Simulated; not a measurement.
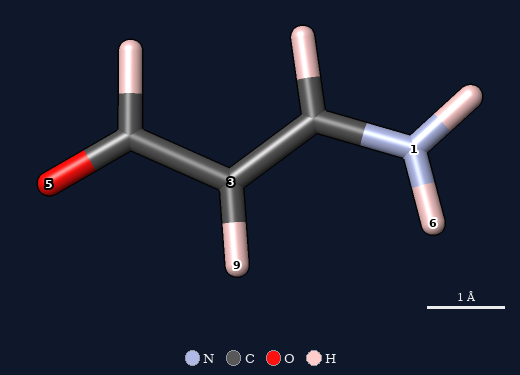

Fig. 1: The input geometry (stick view, seen on its broad side; atoms are numbered from 1 in the order of the input). Bond lengths as drawn: C–C 1.35 to 1.44 Å, C–H 1.09 to 1.12 Å, C–N 1.35 Å, C–O 1.21 Å and H–N 1.00 Å.

# Run report: C3H5NO, molecular dynamics (part 1 of 3)

C3H5NO, SMILES NC=CC=O, computed with RKS r2SCAN/def2-SVP.

The geometry comes from this level: PBE0-D4/def2-TZVP. Figures and captions count atoms from 1; the log counts them from 0 in places.

### Log
```
Functional definition: r2SCAN
  name "r2SCAN"
  cite "Furness, Kaplan, Ning, Perdew & Sun, J. Phys. Chem. Lett. 11, 8208 (2020) doi:10.1021/acs.jpclett.0c02405"
  cite "Furness, Kaplan, Ning, Perdew & Sun, J. Phys. Chem. Lett. 11, 9248 (2020) doi:10.1021/acs.jpclett.0c03077"
  parent r2scan
  parameter k0 = 0.174
  parameter k1 = 0.065
  parameter a1 = 4.9479
  exchange = r2scan_x(k0 = k0, k1 = k1, a1 = a1)
  correlation = r2scan_c
1079 factors; their error is unknown
mean field evaluation 1: about -6712.2355 eV, gradient 5.9e1 eV
mean field evaluation 2: about -6702.5666 eV, gradient 9.0e1 eV
mean field evaluation 4: about -6720.0941 eV, gradient 4.9e0 eV
mean field evaluation 8: about -6720.1511 eV, gradient 5.4e-2 eV
mean field evaluation 16: about -6720.0996 eV, gradient 4.8e-5 eV
mean field -6720.09963186 eV, -246.9591064236 hartree, gradient 1.3e-5 eV, S^2 0.000000; 0 other end points of the search recorded, 0 dependent functions left out
the calculation of the forces begins
reference -6720.09963997 eV, -246.9591067219 hartree; 19, 19 occupied and 76, 76 virtual orbitals, 1079 factors
md step     0: t =     0.00 fs  T =  1500.0 K  F+E_penalty+E_count = -6720.09963186 eV  E_kin = 1.551120 eV  conserved = -6718.54851187 eV  (29 SCF iters)
these checks for a lower state are left out or cut short: starts, cluster_reference, orbital_swaps, neighbouring_geometries, increment
1079 factors; their error is unknown
mean field -6720.04229791 eV, -246.9569994400 hartree, gradient 2.6e-5 eV, S^2 0.000000; 0 other end points of the search recorded, 0 dependent functions left out
the calculation of the forces begins
reference -6720.04230603 eV, -246.9569997385 hartree; 19, 19 occupied and 76, 76 virtual orbitals, 1079 factors
md step     1: t =     0.50 fs  T =  1445.6 K  F+E_penalty+E_count = -6720.04229791 eV  E_kin = 1.494844 eV  conserved = -6718.54745407 eV  (32 SCF iters)
[... from here on the SCF iterations and repeated set-up lines of each step are left out, up to the last step ...]
md step     2: t =     1.00 fs  T =  1293.8 K  F+E_penalty+E_count = -6719.88073613 eV  E_kin = 1.337858 eV  conserved = -6718.54287764 eV  (32 SCF iters)
md step     3: t =     1.50 fs  T =  1112.5 K  F+E_penalty+E_count = -6719.68763510 eV  E_kin = 1.150406 eV  conserved = -6718.53722874 eV  (32 SCF iters)
md step     4: t =     2.00 fs  T =   980.6 K  F+E_penalty+E_count = -6719.54872626 eV  E_kin = 1.014027 eV  conserved = -6718.53469880 eV  (33 SCF iters)
md step     5: t =     2.50 fs  T =   933.6 K  F+E_penalty+E_count = -6719.50228220 eV  E_kin = 0.965394 eV  conserved = -6718.53688851 eV  (33 SCF iters)
md step     6: t =     3.00 fs  T =   943.2 K  F+E_penalty+E_count = -6719.51636231 eV  E_kin = 0.975378 eV  conserved = -6718.54098394 eV  (32 SCF iters)
md step     7: t =     3.50 fs  T =   952.1 K  F+E_penalty+E_count = -6719.52796636 eV  E_kin = 0.984561 eV  conserved = -6718.54340548 eV  (33 SCF iters)
md step     8: t =     4.00 fs  T =   921.0 K  F+E_penalty+E_count = -6719.49559539 eV  E_kin = 0.952431 eV  conserved = -6718.54316412 eV  (32 SCF iters)
md step     9: t =     4.50 fs  T =   846.9 K  F+E_penalty+E_count = -6719.41709214 eV  E_kin = 0.875722 eV  conserved = -6718.54137014 eV  (34 SCF iters)
md step    10: t =     5.00 fs  T =   750.8 K  F+E_penalty+E_count = -6719.31575509 eV  E_kin = 0.776338 eV  conserved = -6718.53941717 eV  (34 SCF iters)
md step    11: t =     5.50 fs  T =   659.3 K  F+E_penalty+E_count = -6719.21982191 eV  E_kin = 0.681739 eV  conserved = -6718.53808299 eV  (34 SCF iters)
md step    12: t =     6.00 fs  T =   592.1 K  F+E_penalty+E_count = -6719.14983984 eV  E_kin = 0.612314 eV  conserved = -6718.53752564 eV  (34 SCF iters)
md step    13: t =     6.50 fs  T =   558.7 K  F+E_penalty+E_count = -6719.11527106 eV  E_kin = 0.577716 eV  conserved = -6718.53755506 eV  (34 SCF iters)
md step    14: t =     7.00 fs  T =   559.7 K  F+E_penalty+E_count = -6719.11669908 eV  E_kin = 0.578802 eV  conserved = -6718.53789708 eV  (34 SCF iters)
md step    15: t =     7.50 fs  T =   591.0 K  F+E_penalty+E_count = -6719.14959145 eV  E_kin = 0.611175 eV  conserved = -6718.53841659 eV  (34 SCF iters)
md step    16: t =     8.00 fs  T =   645.0 K  F+E_penalty+E_count = -6719.20620280 eV  E_kin = 0.666957 eV  conserved = -6718.53924600 eV  (34 SCF iters)
md step    17: t =     8.50 fs  T =   709.0 K  F+E_penalty+E_count = -6719.27385288 eV  E_kin = 0.733198 eV  conserved = -6718.54065446 eV  (54 SCF iters)
md step    18: t =     9.00 fs  T =   763.3 K  F+E_penalty+E_count = -6719.33184664 eV  E_kin = 0.789319 eV  conserved = -6718.54252727 eV  (34 SCF iters)
md step    19: t =     9.50 fs  T =   783.9 K  F+E_penalty+E_count = -6719.35450008 eV  E_kin = 0.810665 eV  conserved = -6718.54383483 eV  (34 SCF iters)
md step    20: t =    10.00 fs  T =   758.1 K  F+E_penalty+E_count = -6719.32693167 eV  E_kin = 0.783916 eV  conserved = -6718.54301571 eV  (34 SCF iters)
md step    21: t =    10.50 fs  T =   702.7 K  F+E_penalty+E_count = -6719.26641582 eV  E_kin = 0.726629 eV  conserved = -6718.53978692 eV  (34 SCF iters)
md step    22: t =    11.00 fs  T =   664.2 K  F+E_penalty+E_count = -6719.22341898 eV  E_kin = 0.686791 eV  conserved = -6718.53662751 eV  (34 SCF iters)
md step    23: t =    11.50 fs  T =   684.2 K  F+E_penalty+E_count = -6719.24428456 eV  E_kin = 0.707471 eV  conserved = -6718.53681357 eV  (33 SCF iters)
md step    24: t =    12.00 fs  T =   759.0 K  F+E_penalty+E_count = -6719.32522448 eV  E_kin = 0.784855 eV  conserved = -6718.54036919 eV  (33 SCF iters)
md step    25: t =    12.50 fs  T =   839.4 K  F+E_penalty+E_count = -6719.41208384 eV  E_kin = 0.868053 eV  conserved = -6718.54403126 eV  (34 SCF iters)
md step    26: t =    13.00 fs  T =   871.7 K  F+E_penalty+E_count = -6719.44657382 eV  E_kin = 0.901413 eV  conserved = -6718.54516044 eV  (32 SCF iters)
md step    27: t =    13.50 fs  T =   834.1 K  F+E_penalty+E_count = -6719.40627058 eV  E_kin = 0.862557 eV  conserved = -6718.54371391 eV  (33 SCF iters)
md step    28: t =    14.00 fs  T =   741.9 K  F+E_penalty+E_count = -6719.30830227 eV  E_kin = 0.767230 eV  conserved = -6718.54107230 eV  (33 SCF iters)
md step    29: t =    14.50 fs  T =   630.3 K  F+E_penalty+E_count = -6719.19031753 eV  E_kin = 0.651791 eV  conserved = -6718.53852608 eV  (34 SCF iters)
md step    30: t =    15.00 fs  T =   535.7 K  F+E_penalty+E_count = -6719.09066916 eV  E_kin = 0.553907 eV  conserved = -6718.53676233 eV  (34 SCF iters)
md step    31: t =    15.50 fs  T =   484.3 K  F+E_penalty+E_count = -6719.03680892 eV  E_kin = 0.500810 eV  conserved = -6718.53599923 eV  (34 SCF iters)
md step    32: t =    16.00 fs  T =   488.1 K  F+E_penalty+E_count = -6719.04093163 eV  E_kin = 0.504703 eV  conserved = -6718.53622895 eV  (35 SCF iters)
md step    33: t =    16.50 fs  T =   543.7 K  F+E_penalty+E_count = -6719.09956024 eV  E_kin = 0.562200 eV  conserved = -6718.53735979 eV  (34 SCF iters)
md step    34: t =    17.00 fs  T =   634.0 K  F+E_penalty+E_count = -6719.19489742 eV  E_kin = 0.655650 eV  conserved = -6718.53924750 eV  (34 SCF iters)
md step    35: t =    17.50 fs  T =   730.9 K  F+E_penalty+E_count = -6719.29743096 eV  E_kin = 0.755799 eV  conserved = -6718.54163174 eV  (34 SCF iters)
md step    36: t =    18.00 fs  T =   799.4 K  F+E_penalty+E_count = -6719.37067850 eV  E_kin = 0.826670 eV  conserved = -6718.54400865 eV  (33 SCF iters)
md step    37: t =    18.50 fs  T =   806.9 K  F+E_penalty+E_count = -6719.37988312 eV  E_kin = 0.834390 eV  conserved = -6718.54549355 eV  (33 SCF iters)
md step    38: t =    19.00 fs  T =   736.2 K  F+E_penalty+E_count = -6719.30623159 eV  E_kin = 0.761325 eV  conserved = -6718.54490664 eV  (34 SCF iters)
md step    39: t =    19.50 fs  T =   602.2 K  F+E_penalty+E_count = -6719.16421734 eV  E_kin = 0.622675 eV  conserved = -6718.54154222 eV  (34 SCF iters)
md step    40: t =    20.00 fs  T =   457.5 K  F+E_penalty+E_count = -6719.00973642 eV  E_kin = 0.473113 eV  conserved = -6718.53662320 eV  (34 SCF iters)
md step    41: t =    20.50 fs  T =   372.6 K  F+E_penalty+E_count = -6718.91893582 eV  E_kin = 0.385345 eV  conserved = -6718.53359112 eV  (33 SCF iters)
md step    42: t =    21.00 fs  T =   388.9 K  F+E_penalty+E_count = -6718.93726035 eV  E_kin = 0.402138 eV  conserved = -6718.53512241 eV  (34 SCF iters)
md step    43: t =    21.50 fs  T =   485.4 K  F+E_penalty+E_count = -6719.04180084 eV  E_kin = 0.501935 eV  conserved = -6718.53986560 eV  (34 SCF iters)
md step    44: t =    22.00 fs  T =   596.1 K  F+E_penalty+E_count = -6719.16040632 eV  E_kin = 0.616394 eV  conserved = -6718.54401282 eV  (34 SCF iters)
md step    45: t =    22.50 fs  T =   658.9 K  F+E_penalty+E_count = -6719.22659088 eV  E_kin = 0.681321 eV  conserved = -6718.54526956 eV  (33 SCF iters)
md step    46: t =    23.00 fs  T =   649.5 K  F+E_penalty+E_count = -6719.21554640 eV  E_kin = 0.671628 eV  conserved = -6718.54391835 eV  (34 SCF iters)
md step    47: t =    23.50 fs  T =   581.9 K  F+E_penalty+E_count = -6719.14305136 eV  E_kin = 0.601705 eV  conserved = -6718.54134611 eV  (34 SCF iters)
md step    48: t =    24.00 fs  T =   490.5 K  F+E_penalty+E_count = -6719.04594446 eV  E_kin = 0.507207 eV  conserved = -6718.53873707 eV  (34 SCF iters)
md step    49: t =    24.50 fs  T =   412.9 K  F+E_penalty+E_count = -6718.96368227 eV  E_kin = 0.426943 eV  conserved = -6718.53673942 eV  (34 SCF iters)
these checks for a lower state are left out or cut short: starts, cluster_reference, orbital_swaps, neighbouring_geometries, increment
1079 factors; their error is unknown
mean field -6718.92732118 eV, -246.9160248009 hartree, gradient 9.6e-6 eV, S^2 0.000000; 0 other end points of the search recorded, 0 dependent functions left out
the calculation of the forces begins
reference -6718.92732963 eV, -246.9160251113 hartree; 19, 19 occupied and 76, 76 virtual orbitals, 1079 factors
1079 factors; their error is unknown
mean field evaluation 416: about -6718.9273 eV, gradient 6.3e-4 eV
mean field -6718.92732118 eV, -246.9160248009 hartree, gradient 9.4e-6 eV, S^2 0.000000; 1 other end points of the search recorded, 0 dependent functions left out
the calculation of the forces begins
reference -6718.92732963 eV, -246.9160251113 hartree; 19, 19 occupied and 76, 76 virtual orbitals, 1079 factors
md step    50: t =    25.00 fs  T =   378.8 K  F+E_penalty+E_count = -6718.92732118 eV  E_kin = 0.391699 eV  conserved = -6718.53562249 eV  (52 SCF iters)
```

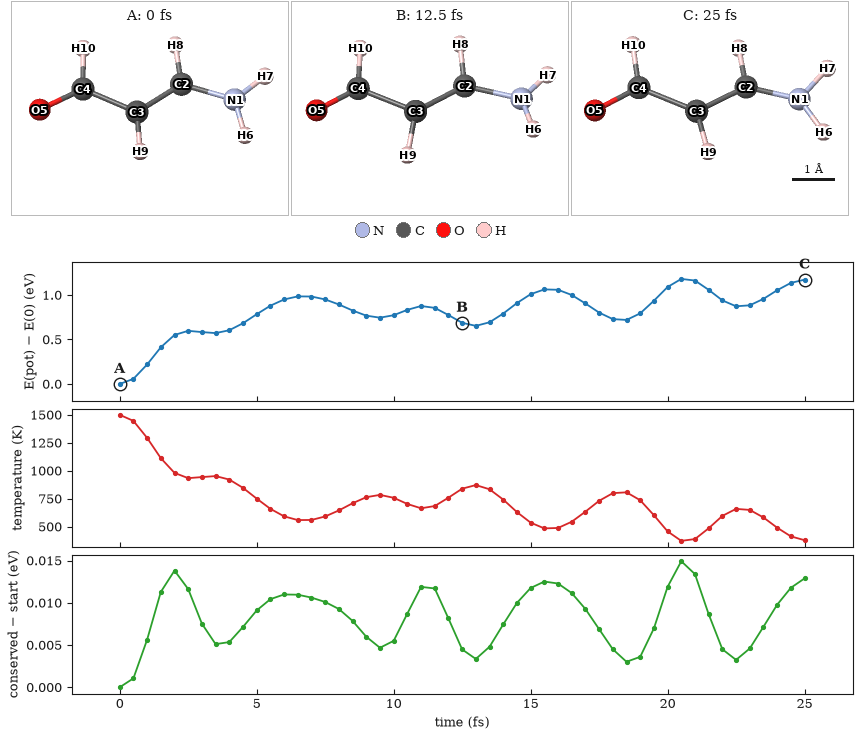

Fig. 2: Frames of the molecular dynamics (ball-and-stick, seen at a tilt) above the curves, on which the letters mark them. The trajectory kept here has 51 frames over 25 fs. The temperature starts at 1500 K, ranges from 373 to 1500 K and averages 606 K over the second half. The potential energy ends 1.172 eV above its first value. The conserved quantity stays within 0.015 eV. After an unweighted best fit of the last frame on the first, the root-mean-square displacement is 0.19 Å, and H6 has moved furthest (0.36 Å).

```
Total energy: -6718.92732963 eV, -246.9160251113 hartree
Atom 0 at     0.697582    -0.405222     1.796751 Å, force     1.634471    -0.618082     4.822384 eV/Å
Atom 1 at     0.470826    -0.114751     0.524661 Å, force     0.825915    -0.110818    -3.987792 eV/Å
Atom 2 at    -0.614315     0.120689    -0.307326 Å, force    -1.197443     0.381408     1.724891 eV/Å
Atom 3 at    -0.575893     0.363793    -1.818328 Å, force    -1.883275     0.566199    -0.464358 eV/Å
Atom 4 at    -1.583399     0.600660    -2.534853 Å, force     2.280934    -0.700446     2.165736 eV/Å
Atom 5 at     0.059168    -0.386595     2.699808 Å, force     1.206231     0.118366    -3.020515 eV/Å
Atom 6 at     1.747157    -0.567525     2.082200 Å, force    -2.945616     0.485972    -0.809128 eV/Å
Atom 7 at     1.413504    -0.204380    -0.073080 Å, force    -0.173441     0.130969     0.473050 eV/Å
Atom 8 at    -1.558798     0.190352     0.388057 Å, force     0.859104     0.018462    -2.182838 eV/Å
Atom 9 at     0.436944     0.376952    -2.393583 Å, force    -0.606882    -0.272030     1.278568 eV/Å
Dipole moment:     0.832561    -0.257177     1.204813 e Å
```

### Trajectory as extended XYZ (Å, eV, eV/Å), 44 of the 51 frames kept, from step=0 to step=50
```
10
Properties=species:S:1:pos:R:3:forces:R:3 step=0 time_fs=0.0 energy=-6720.09963 temperature=1500.0
N     0.6360   -0.3583    1.7084    0.0406   0.0149  -0.0842
C     0.5081   -0.1280    0.3886    0.2456  -0.0866   0.3536
C    -0.6331    0.1212   -0.2874   -0.2168   0.0732  -0.2859
C    -0.5733    0.3492   -1.7082   -0.0406  -0.0175   0.1302
O    -1.5179    0.5817   -2.4296   -0.5134   0.1254  -0.3844
H    -0.1668   -0.3713    2.3107   -0.3125  -0.0037   0.2354
H     1.5299   -0.5490    2.1169    0.3525  -0.0776   0.1831
H     1.4443   -0.1496   -0.1646    0.3378  -0.0086  -0.1895
H    -1.6014    0.1569    0.2013   -0.3411   0.0162   0.1526
H     0.4573    0.2960   -2.1330    0.4479  -0.0356  -0.1109
10
Properties=species:S:1:pos:R:3:forces:R:3 step=1 time_fs=0.5 energy=-6720.04230 temperature=1445.6
N     0.6401   -0.3606    1.7151   -0.1529   0.2981  -1.5420
C     0.5119   -0.1299    0.3945   -0.1426   0.0620   0.0212
C    -0.6361    0.1242   -0.2940   -0.3377  -0.0912   0.5546
C    -0.5728    0.3489   -1.7051   -0.0963   0.1333  -0.8424
O    -1.5219    0.5828   -2.4347   -0.0707   0.0037   0.0574
H    -0.1328   -0.3658    2.3114   -1.5442   0.0027   1.0511
H     1.5075   -0.5507    2.1150    1.7220  -0.3523   0.7094
H     1.4558   -0.1433   -0.1574    0.1267  -0.0208  -0.1046
H    -1.6377    0.1549    0.1781    0.4059  -0.0115  -0.0768
H     0.4627    0.2934   -2.1554    0.0897  -0.0239   0.1721
10
Properties=species:S:1:pos:R:3:forces:R:3 step=2 time_fs=1.0 energy=-6719.88074 temperature=1293.8
N     0.6442   -0.3628    1.7215   -0.3533   0.5625  -2.9698
C     0.5157   -0.1319    0.4005   -0.4760   0.2033  -0.3033
C    -0.6393    0.1271   -0.3006   -0.4239  -0.2570   1.3181
C    -0.5724    0.3485   -1.7023   -0.1504   0.2766  -1.7885
O    -1.5260    0.5840   -2.4398    0.3411  -0.1093   0.4686
H    -0.1026   -0.3603    2.3146   -2.7194   0.0329   1.8624
H     1.4892   -0.5532    2.1149    3.0476  -0.6328   1.2183
H     1.4677   -0.1372   -0.1503   -0.0913  -0.0364  -0.0160
H    -1.6729    0.1529    0.1547    1.0654  -0.0287  -0.2378
H     0.4682    0.2907   -2.1774   -0.2397  -0.0112   0.4479
10
Properties=species:S:1:pos:R:3:forces:R:3 step=3 time_fs=1.5 energy=-6719.68764 temperature=1112.5
N     0.6482   -0.3649    1.7275   -0.5163   0.7383  -3.9919
C     0.5194   -0.1338    0.4063   -0.7666   0.3372  -0.6141
C    -0.6425    0.1300   -0.3069   -0.4505  -0.4189   1.9818
C    -0.5720    0.3483   -1.6998   -0.2121   0.4082  -2.6692
O    -1.5300    0.5851   -2.4448    0.7119  -0.2107   0.8392
H    -0.0788   -0.3548    2.3222   -3.5491   0.0809   2.4477
H     1.4783   -0.5573    2.1176    3.9966  -0.8448   1.5665
H     1.4793   -0.1311   -0.1433   -0.2997  -0.0550   0.0656
H    -1.7056    0.1508    0.1307    1.6051  -0.0368  -0.3264
H     0.4732    0.2880   -2.1983   -0.5195   0.0017   0.7008
10
Properties=species:S:1:pos:R:3:forces:R:3 step=5 time_fs=2.5 energy=-6719.50228 temperature=933.6
N     0.6560   -0.3688    1.7373   -0.5500   0.6339  -3.6083
C     0.5263   -0.1374    0.4177   -1.2674   0.5815  -1.1777
C    -0.6493    0.1355   -0.3183   -0.3129  -0.7094   2.9695
C    -0.5714    0.3480   -1.6965   -0.3605   0.6211  -4.1117
O    -1.5375    0.5873   -2.4544    1.3060  -0.3728   1.4341
H    -0.0573   -0.3430    2.3555   -3.3486   0.1495   2.2013
H     1.4857   -0.5717    2.1345    3.7615  -0.7985   1.3356
H     1.5000   -0.1194   -0.1287   -0.6348  -0.0967   0.1759
H    -1.7585    0.1464    0.0803    2.3031  -0.0346  -0.3156
H     0.4790    0.2827   -2.2346   -0.8962   0.0260   1.0968
```

Run time: the run behind this (10 atoms in its input) took 1.7 min (wall time) on 2 threads of Arm Neoverse V2. The command was `dft run in.yaml --threads 2 --pin off --events-out ev --progress --plain --max-ram 4352MiB`. The host was shared, so the time is rough. The program was a development build.
